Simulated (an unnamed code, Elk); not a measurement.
# How NaTaSe2 (model structure) absorbs and reflects light, part 2 of 2

Aim: the dielectric function of NaTaSe2 (model structure), and the optical constants that follow from it. The structure is a model built here, which may or may not match a known phase. It was built so: All S replaced by Se and V replaced by Ta in the R3m structure of NaVS2. The cell is first relaxed with the unnamed code.

Elk 11.2.3 (patched build); DFT, PBE, all-electron APW+lo, Dirac cores, scalar-relativistic bands, independent-particle optical response without local fields.

So far: The structure; Relaxation.

### 3. Ground state

The self-consistent density comes first; it also tells whether there is a gap, which decides the occupations and the need for a Drude term.

This step: DFT, PBE, all-electron APW+lo, Dirac cores, scalar-relativistic bands, ground state (Elk 11.2.3 (patched build)).

Input file elk.in:

```
tasks
  0
  120

xctype
  20

nempty
  14

lorbcnd
  .true.

rgkmax
  7.0

swidth
  0.0018375

maxscl
  100

epsengy
  1e-05

sppath
  './'

avec
  3.373847910488 1.947891999294 14.478648772361
  -3.373847910488 1.947891999294 14.478648772361
  0.000000000000 -3.895783998682 14.478648772348

atoms
  3
  'Ta.in'
  1
  0.998488296300 0.998488296300 0.998488296300   0.000 0.000 0.000
  'Se.in'
  2
  0.593134510700 0.593134510700 0.593134510700   0.000 0.000 0.000
  0.403714880900 0.403714880900 0.403714880900   0.000 0.000 0.000
  'Na.in'
  1
  0.164662312100 0.164662312100 0.164662312100   0.000 0.000 0.000

ngridk
  10 10 10
```

Started as:

```bash
> OMP_NUM_THREADS=4 elk
```

Numbers of over 12 decimals in the logs are rounded to 6 here.

Log:

```text
┌─────────────────────────┐
│ Elk code version 11.2.3 │
└─────────────────────────┘

All units are atomic (Hartree, Bohr, etc.)

┌─────────────────────────────────────────────────┐
│ Ground-state run starting from atomic densities │
└─────────────────────────────────────────────────┘

Lattice vectors :
   3.373847910       1.947891999       14.47864877
  -3.373847910       1.947891999       14.47864877
   0.000000000      -3.895783999       14.47864877

Reciprocal lattice vectors :
  0.9311601284      0.5376055508      0.1446540444
 -0.9311601284      0.5376055508      0.1446540444
  0.1274998640E-16  -1.075211102      0.1446540444

Unit cell volume      :    570.9126399
Brillouin zone volume :   0.4344801570

Muffin-tin inner radius fraction :   0.1000000000E-01

Nuclei treated as point charges

Species : 1 (Ta)
 parameters loaded from : Ta.in
 name : tantalum
 nuclear charge    :   -73.00000000
 electronic charge :    73.00000000
 atomic mass :    329847.8435
 muffin-tin radius :    2.661543144
 number of radial points in muffin-tin :   1393
 inner part over the whole radius :   0.9950047774E-02
 number on inner part of muffin-tin    :    998
 approximate nuclear radius :   0.1005189763E-03
 number of mesh points to nuclear radius :    520
 atomic positions (lattice), magnetic fields (Cartesian) :
  1 :   0.00000000  0.00000000  0.00000000    0.00000000  0.00000000  0.00000000

Species : 2 (Se)
 parameters loaded from : Se.in
 name : selenium
 nuclear charge    :   -34.00000000
 electronic charge :    34.00000000
 atomic mass :    143935.2749
 muffin-tin radius :    2.281322695
 number of radial points in muffin-tin :    993
 inner part over the whole radius :   0.9966102524E-02
 number on inner part of muffin-tin    :    702
 approximate nuclear radius :   0.7785908700E-04
 number of mesh points to nuclear radius :    344
 atomic positions (lattice), magnetic fields (Cartesian) :
  1 :   0.59464621  0.59464621  0.59464621    0.00000000  0.00000000  0.00000000
  2 :   0.40522658  0.40522658  0.40522658    0.00000000  0.00000000  0.00000000

Species : 3 (Na)
 parameters loaded from : Na.in
 name : sodium
 nuclear charge    :   -11.00000000
 electronic charge :    11.00000000
 atomic mass :    41907.78703
 muffin-tin radius :    2.200000000
 number of radial points in muffin-tin :    793
 inner part over the whole radius :   0.9883648912E-02
 number on inner part of muffin-tin    :    551
 approximate nuclear radius :   0.5574345702E-04
 number of mesh points to nuclear radius :    238
 atomic positions (lattice), magnetic fields (Cartesian) :
  1 :   0.16617402  0.16617402  0.16617402    0.00000000  0.00000000  0.00000000

Total number of atoms per unit cell :    4
Total muffin-tin volume :    223.0440907
 ratio of muffin-tin to unit cell volume :   0.3906798958

Spin treatment :
 spin-unpolarised

Number of Bravais lattice symmetries :   12
Number of crystal symmetries         :    6
Crystal has no inversion symmetry
Complex Hermitian eigensolver will be used

k-point grid :     10    10    10
k-point offset :    0.000000000       0.000000000       0.000000000
k-point set is reduced with full crystal symmetry group
Total number of k-points :      220

Muffin-tin radius times maximum |G+k| :    7.000000000
 using average radius
Maximum |G+k| for APW functions       :    2.971078083
Maximum (1/2)|G+k|²                   :    4.413652487
Maximum |G| for potential and density :    12.00000000
Constant for pseudocharge density :    8
 order of it for each species :   15  15  15
 order of it for pair densities of each species (exact exchange by exxq0 0: 15) :   13   9   8
Radial integration step length :    1

G-vector grid sizes :     60    60    60
Number of G-vectors :    16669

Maximum angular momentum used for
 APW functions            :    8
 outer part of muffin-tin :    6
 inner part of muffin-tin :    2

Total nuclear charge    :   -152.0000000
Total core charge       :    84.00000000
Total valence charge    :    68.00000000
Total excess charge     :    0.000000000
Total electronic charge :    152.0000000

Effective Wigner radius, rₛ :   0.9643007111

Number of empty states         :     56
Total number of valence states :     91
Total number of core states    :     84

Conduction state local-orbitals added automatically
Third-order local-orbitals added for an l without core states : F
Total number of local-orbitals :    261

Exchange-correlation functional :     20     0     0
 Perdew-Burke-Ernzerhof, Phys. Rev. Lett. 77, 3865 (1996)
 gradient requirement :    1
 generalised gradient approximation (GGA)

Smearing type :    3
 Fermi-Dirac
Smearing width :   0.1837500000E-02
Effective electronic temperature (K) :    580.2366081

Mixing type :    3
 Broyden mixing, J. Phys. A: Math. Gen. 17, L317 (1984)

Kohn-Sham potential initialised from atomic data

┌──────────────────────────────┐
│ Self-consistent loop started │
└──────────────────────────────┘

┌─────────────────┐
│ Loop number : 1 │
└─────────────────┘

Energies :
 Fermi                       :     0.153521
 sum of occupied eigenvalues :     -12479.250472911
 electron kinetic            :      22677.901883748
 core electron kinetic       :      21626.658637876
 Coulomb                     :     -42819.851460555
 Coulomb potential           :     -34490.052025180
 nuclear-nuclear             :     -1463.1939905153
 electron-nuclear            :     -48254.944114145
 Hartree                     :      6898.2866441052
 Madelung                    :     -25574.825447965
 xc potential                :     -667.10033147950
 exchange                    :     -499.84614462048
 correlation                 :     -8.170142
 electron entropic           :    -0.44394637038339E-03
 total energy                :     -20649.966307693

Density of states at Fermi energy :    40.19504054
 (states/Hartree/unit cell)

Estimated indirect band gap :   0.8137576869E-03
 from k-point 67 to k-point 55
Estimated direct band gap   :   0.9566144444E-02
 at k-point 172

Charges :
 core                        :    84.00000000
 valence                     :    68.00000000
 interstitial                :    6.338567758
 muffin-tins (core leakage)
  species : 1 (Ta)
   atom 1                    :    70.88025625     (  0.2114445010E-06)
  species : 2 (Se)
   atom 1                    :    32.37494118     (  0.1285619984E-03)
   atom 2                    :    32.37480349     (  0.1286016312E-03)
  species : 3 (Na)
   atom 1                    :    10.03143132     ( -0.9715865801E-07)
 total in muffin-tins        :    145.6614322
 total calculated charge     :    151.9986968
 total charge                :    152.0000000
 error                       :   0.1303197955E-02

┌─────────────────┐
│ Loop number : 2 │
└─────────────────┘

Energies :
 Fermi                       :     0.154180
 sum of occupied eigenvalues :     -12479.208058540
 electron kinetic            :      22677.210452624
 core electron kinetic       :      21626.141950776
 Coulomb                     :     -42819.960171527
 Coulomb potential           :     -34489.792630234
 nuclear-nuclear             :     -1463.1939905153
 electron-nuclear            :     -48255.422844015
 Hartree                     :      6898.6566630034
 Madelung                    :     -25575.063856409
 xc potential                :     -666.62588092910
 exchange                    :     -499.85136284677
 correlation                 :     -8.170264
 electron entropic           :    -0.44217631950555E-03
 total energy                :     -20650.771787822

Density of states at Fermi energy :    39.96171111
 (states/Hartree/unit cell)

Estimated indirect band gap :   0.6970441273E-03
 from k-point 67 to k-point 11
Estimated direct band gap   :   0.9686297863E-02
 at k-point 172

Charges :
 core                        :    84.00000000
 valence                     :    68.00000000
 interstitial                :    6.336677537
 muffin-tins (core leakage)
  species : 1 (Ta)
   atom 1                    :    70.88930144     (  0.2106587900E-06)
  species : 2 (Se)
   atom 1                    :    32.37138488     (  0.1285840977E-03)
   atom 2                    :    32.37117516     (  0.1286229213E-03)
  species : 3 (Na)
   atom 1                    :    10.03146098     ( -0.9715865668E-07)
 total in muffin-tins        :    145.6633225
 total calculated charge     :    151.9986981
 total charge                :    152.0000000
 error                       :   0.1301923096E-02

RMS change in Kohn-Sham potential (target) :   0.4300172522     (  0.1000000000E-05)
Absolute change in total energy (target)   :   0.8054801293     (  0.1000000000E-04)

[... 13 loops left out ...]

┌──────────────────┐
│ Loop number : 16 │
└──────────────────┘

Energies :
 Fermi                       :     0.257760
 sum of occupied eigenvalues :     -12465.397537222
 electron kinetic            :      22681.177816605
 core electron kinetic       :      21626.012686696
 Coulomb                     :     -42822.140472828
 Coulomb potential           :     -34483.229808131
 nuclear-nuclear             :     -1463.1939905153
 electron-nuclear            :     -48266.384526425
 Hartree                     :      6907.4380441125
 Madelung                    :     -25580.525568763
 xc potential                :     -663.34554569618
 exchange                    :     -499.99512327133
 correlation                 :     -8.172533
 electron entropic           :    -0.41224055593926E-03
 total energy                :     -20649.130724386

Density of states at Fermi energy :    35.73768762
 (states/Hartree/unit cell)

Estimated indirect band gap :   0.7998535886E-03
 from k-point 55 to k-point 64
Estimated direct band gap   :   0.1163141133E-01
 at k-point 55

Charges :
 core                        :    84.00000000
 valence                     :    68.00000000
 interstitial                :    6.267929137
 muffin-tins (core leakage)
  species : 1 (Ta)
   atom 1                    :    71.16988422     (  0.1853243035E-06)
  species : 2 (Se)
   atom 1                    :    32.25582856     (  0.1278122219E-03)
   atom 2                    :    32.25533767     (  0.1277927290E-03)
  species : 3 (Na)
   atom 1                    :    10.05102042     ( -0.9715865845E-07)
 total in muffin-tins        :    145.7320709
 total calculated charge     :    151.9987516
 total charge                :    152.0000000
 error                       :   0.1248369972E-02

RMS change in Kohn-Sham potential (target) :   0.2699119421E-06 (  0.1000000000E-05)
Absolute change in total energy (target)   :   0.6147965905E-06 (  0.1000000000E-04)

Convergence targets achieved

┌──────────────────┐
│ Loop number : 17 │
└──────────────────┘

Energies :
 Fermi                       :     0.257760
 sum of occupied eigenvalues :     -12465.397530144
 electron kinetic            :      22681.177828870
 core electron kinetic       :      21626.012697033
 Coulomb                     :     -42822.140478101
 Coulomb potential           :     -34483.229824409
 nuclear-nuclear             :     -1463.1939905153
 electron-nuclear            :     -48266.384519957
 Hartree                     :      6907.4380323719
 Madelung                    :     -25580.525565896
 xc potential                :     -663.34553460414
 exchange                    :     -499.99512311871
 correlation                 :     -8.172533
 electron entropic           :    -0.41224050137071E-03
 total energy                :     -20649.130717259

Density of states at Fermi energy :    35.73768574
 (states/Hartree/unit cell)

Estimated indirect band gap :   0.7998311136E-03
 from k-point 55 to k-point 64
Estimated direct band gap   :   0.1163142588E-01
 at k-point 55

Charges :
 core                        :    84.00000000
 valence                     :    68.00000000
 interstitial                :    6.267929579
 muffin-tins (core leakage)
  species : 1 (Ta)
   atom 1                    :    71.16988400     (  0.1853246943E-06)
  species : 2 (Se)
   atom 1                    :    32.25582845     (  0.1278122309E-03)
   atom 2                    :    32.25533756     (  0.1277927382E-03)
  species : 3 (Na)
   atom 1                    :    10.05102042     ( -0.9715865268E-07)
 total in muffin-tins        :    145.7320704
 total calculated charge     :    151.9987516
 total charge                :    152.0000000
 error                       :   0.1248370068E-02

┌──────────────────────────────┐
│ Self-consistent loop stopped │
└──────────────────────────────┘

Warning : core states of species 2 leak from the muffin-tin :   0.1278122309E-03

Wrote STATE.OUT
```

Hardware: 4 threads of Arm Neoverse V2, shared host.

Read-outs, printed or worked out from the files:

* total energy: -20649 Ha
* Fermi energy: 7.014 eV
* DOS at the Fermi level: 1.313 states/eV/cell

There are states at the Fermi level within the smearing, so the occupations stay smeared and the carriers get a Drude term.

### 4. Independent particles

With the density converged, the vertical transitions are summed over the zone.

This step: DFT, PBE, all-electron APW+lo, Dirac cores, scalar-relativistic bands, independent-particle optical response without local fields (Elk 11.2.3 (patched build)).

Edit elk.in of step 3 so:

```diff
@@ -1,4 +1,10 @@
 tasks
-  0
-  120
+  121
+
+optcomp
+  1 1
+  3 3
+
+intraband
+  .true.
 
@@ -17,9 +23,7 @@
 swidth
-  0.0018375
+  0.0036749
 
-maxscl
-  100
-
-epsengy
-  1e-05
+wplot
+  400 100 0
+  0.0 0.80849
```

Started as:

```bash
> OMP_NUM_THREADS=4 elk
```

Log:

```text
┌─────────────────────────────────┐
│ Elk code version 11.2.3 started │
└─────────────────────────────────┘

Info(readinput): the functional depends on the density's gradient
 muffin-tin radial points multiplied by    2.00000
 (not where nrmtscf is given)

┌────────────────────┐
│ Current task : 121 │
└────────────────────┘
Info(checkmt): changed muffin-tin radius of species 1 (Ta) from   2.8000 to   2.6615
Info(checkmt): changed muffin-tin radius of species 2 (Se) from   2.4000 to   2.2813

Info(findsymcrys): atomic basis shift (lattice) :
  0.1511703700E-02  0.1511703700E-02  0.1511703700E-02
See GEOMETRY.OUT for new atomic positions

Info(dielectric):
 dielectric tensor written to EPSILON_ij.OUT
 optical conductivity written to SIGMA_ij.OUT
 plasma frequency written to PLASMA_ij.OUT
 for components
  i = 1, j = 1
  i = 3, j = 3

┌──────────────────┐
│ Elk code stopped │
└──────────────────┘
```

Read-outs, printed or worked out from the files:

```
centre of weight of the strongest loss peak in the window : 18.40 eV
Drude plasma energy, first axis                           : 3.513 eV
```

The Im ε has structure finer than the step of the table below, so its rows give means over 1 eV, whole bins alone (the curve runs from 0.330 to 21.9 eV). Peaks (eV: height): E ∥ x 1.5: 8.91, 5.0: 9.54, 5.8: 9.68, 6.3: 9.09, 8.7: 4.62; E ∥ z 5.5: 12.5.

Sum at mesh points, not converged in k. Im ε against photon energy; means over each step:

| photon energy (eV) | E ∥ x | E ∥ z |
| --- | --- | --- |
| 1 | 21.2 | 10.3 |
| 2 | 5.68 | 3.61 |
| 3 | 4.41 | 3.28 |
| 4 | 5.54 | 5.72 |
| 5 | 8.02 | 9.81 |
| 6 | 8.52 | 11.3 |
| 7 | 6.01 | 10.8 |
| 8 | 4.10 | 7.56 |
| 9 | 4.00 | 3.83 |
| 10 | 3.02 | 1.89 |
| 11 | 2.44 | 1.64 |
| 12 | 1.79 | 1.32 |
| 13 | 1.37 | 1.04 |
| 14 | 1.05 | 1.09 |
| 15 | 0.868 | 0.750 |
| 16 | 0.600 | 0.604 |
| 17 | 0.432 | 0.447 |
| 18 | 0.350 | 0.379 |
| 19 | 0.279 | 0.293 |
| 20 | 0.245 | 0.243 |
| 21 | 0.255 | 0.241 |

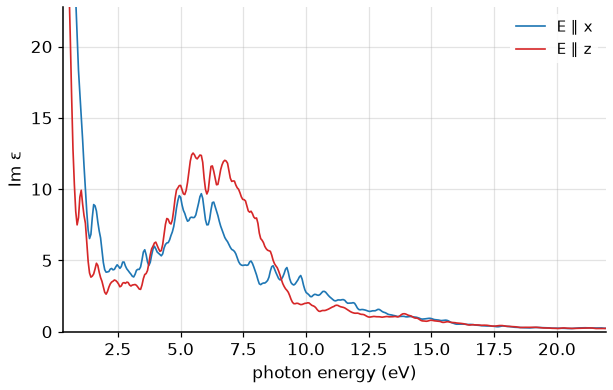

Im ε, plotted against photon energy. Below 1 eV the curve runs off the scale.

Values under 1 per cm are given as 1; sum at mesh points, not converged in k. The absorption coefficient by photon energy:

| photon energy (eV) | E ∥ x (1/cm) | E ∥ z (1/cm) |
| --- | --- | --- |
| 1.98 | 3.2e5 | 1.1e5 |
| 4.02 | 4.8e5 | 4.1e5 |
| 6.00 | 1.2e6 | 1.2e6 |
| 7.98 | 1.4e6 | 2.0e6 |
| 10.01 | 1.6e6 | 1.7e6 |
| 11.99 | 1.7e6 | 1.5e6 |
| 14.03 | 1.4e6 | 1.5e6 |
| 16.01 | 1.2e6 | 1.2e6 |
| 17.99 | 8.0e5 | 8.8e5 |
| 20.02 | 4.3e5 | 4.4e5 |

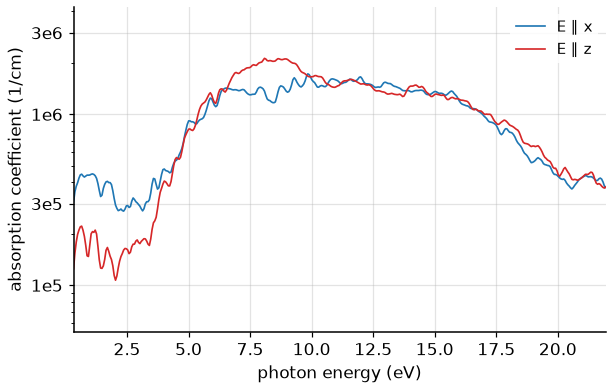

Absorption coefficient against photon energy.

Sum at mesh points, not converged in k. Loss function −Im 1/ε at q → 0 against energy loss; read off at these points:

| energy loss (eV) | E ∥ x | E ∥ z |
| --- | --- | --- |
| 1.0 | 0.0323 | 0.0865 |
| 2.0 | 0.230 | 0.0668 |
| 3.0 | 0.139 | 0.0493 |
| 4.0 | 0.102 | 0.0523 |
| 5.0 | 0.0922 | 0.0633 |
| 6.0 | 0.128 | 0.0960 |
| 7.0 | 0.160 | 0.0922 |
| 8.0 | 0.208 | 0.102 |
| 9.0 | 0.264 | 0.106 |
| 10.0 | 0.260 | 0.215 |
| 11.0 | 0.322 | 0.378 |
| 12.0 | 0.347 | 0.398 |
| 13.0 | 0.475 | 0.623 |
| 14.0 | 0.705 | 0.616 |
| 15.0 | 0.814 | 0.878 |
| 16.0 | 1.17 | 1.14 |
| 17.0 | 2.00 | 1.89 |
| 17.7 | 2.81 | 2.28 |
| 18.0 | 2.72 | 2.53 |
| 18.5 | 3.28 | 3.34 |
| 18.6 | 3.31 | 3.41 |
| 19.0 | 2.56 | 3.03 |
| 20.0 | 1.83 | 2.41 |
| 21.0 | 1.15 | 1.46 |

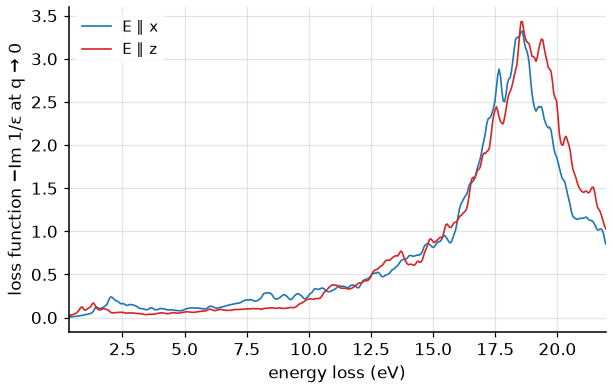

Loss function −Im 1/ε at q → 0 against energy loss.

The reflectivity at normal incidence has structure finer than the step of the table below, so its rows give means over 2 eV, whole bins alone (the curve runs from 0.330 to 21.9 eV). Peaks (eV: height): E ∥ x 6.5: 42.1, 9.9: 42.9, 12.0: 43.0, 15.9: 41.4; E ∥ z 9.4: 66.1, 11.8: 47.6, 14.6: 42.9.

Sum at mesh points, not converged in k. The reflectivity at normal incidence by photon energy; means over each step:

| photon energy (eV) | E ∥ x (%) | E ∥ z (%) |
| --- | --- | --- |
| 2 | 38.3 | 24.3 |
| 4 | 26.3 | 30.4 |
| 6 | 37.3 | 40.4 |
| 8 | 35.2 | 52.2 |
| 10 | 36.0 | 56.3 |
| 12 | 37.2 | 43.9 |
| 14 | 35.4 | 36.1 |
| 16 | 35.6 | 35.8 |
| 18 | 23.8 | 26.6 |
| 20 | 9.48 | 13.1 |

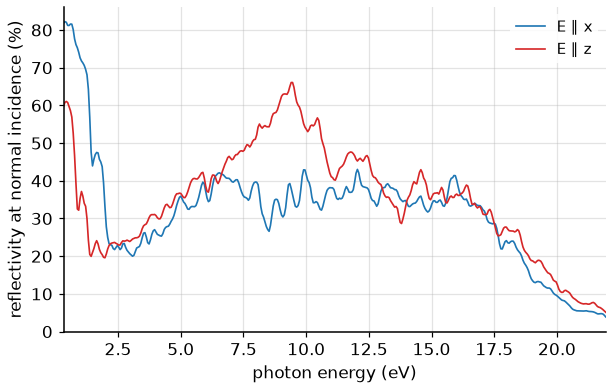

Reflectivity at normal incidence, plotted against photon energy.

From ε follow the optical constants at some laser and lamp lines:

| wavelength (nm) | n x | k x | R (%) x | 1/α x | n z | k z | R (%) z | 1/α z |
| --- | --- | --- | --- | --- | --- | --- | --- | --- |
| 1550 | 2.27 | 5.338 | 76.8 | 23 nm | 2.07 | 2.244 | 42.6 | 55 nm |
| 800 | 1.88 | 2.368 | 45.9 | 27 nm | 2.45 | 0.839 | 22.2 | 76 nm |
| 633 | 1.34 | 1.691 | 35.6 | 30 nm | 2.41 | 0.606 | 19.6 | 83 nm |
| 532 | 1.88 | 1.154 | 21.9 | 37 nm | 2.70 | 0.660 | 23.6 | 64 nm |
| 405 | 2.15 | 0.914 | 20.1 | 35 nm | 2.82 | 0.575 | 24.4 | 56 nm |
| 308 | 2.47 | 1.168 | 26.3 | 21 nm | 3.13 | 0.995 | 30.7 | 25 nm |
| 193 | 1.97 | 2.157 | 41.5 | 7.1 nm | 2.46 | 2.111 | 40.1 | 7.3 nm |

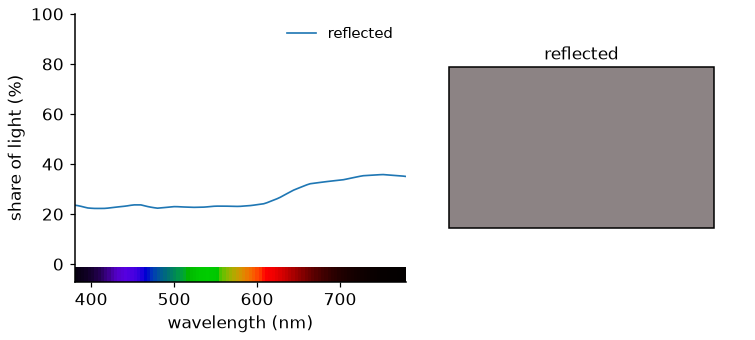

Light reflected across the visible range, with the colour that it makes of daylight (sRGB).

A polished face would reflect 23 % of daylight and look grey (CIE x = 0.322, y = 0.328 under D65).

### 5. What came out

```yaml
drude_plasma_energy_first_axis: 3.51 eV
centre_of_weight_of_the_strongest_loss_peak_in_the_window_first_axis: 18.4 eV
```

What this shows: At this level (PBE, independent particles) NaTaSe2 is a metal with a Drude plasma energy of 3.5 eV along x and 1.7 eV along z. The mesh is too coarse to trust the carriers' weight, the reflectivity or the colour to better than tens of per cent. The cell shrank by 1.1 % in volume. Along x the bare Drude plasma energy is 3.5 eV; Re ε first rises through zero at 2.03 eV, far lower, because interband transitions screen the carriers. Im ε is 4.2 there, so the loss peak at that energy is weak. A polished face would reflect 23 % of daylight and look grey (CIE x = 0.322, y = 0.328 under D65). The carriers' damping of 0.1 eV is typed, not computed; at 0.8 eV the carriers give 10 % of Im ε along the first axis; the rest comes from the sum over bands, which at low energy also holds close bands and the noise of the mesh. The run has no spin polarisation; magnetic order or correlation, untested here, could change the spectrum. Spin-orbit coupling is left out although heavy atoms are present. The sum runs over mesh points 0.21 Å⁻¹ apart with no interpolation, so peaks are partly noise of the mesh, and the Drude plasma energy, a sum over the Fermi surface, isn't converged. Besides steps told in other documents, this task had 1 step that ran out of time; those not told in a step above aren't shown.

[Machine, clock and banner lines and Python warnings are left out of the logs.]

[Logs are printed without paths, hosts, clocks, repeated set-up lines and the standing remarks that a program may print on its own settings, such as how far it seeks lower states.]

[Hosts, paths, dates, database ids (printed as entryN), source tags and the programs' standing remarks are cut or masked in the printed files.]
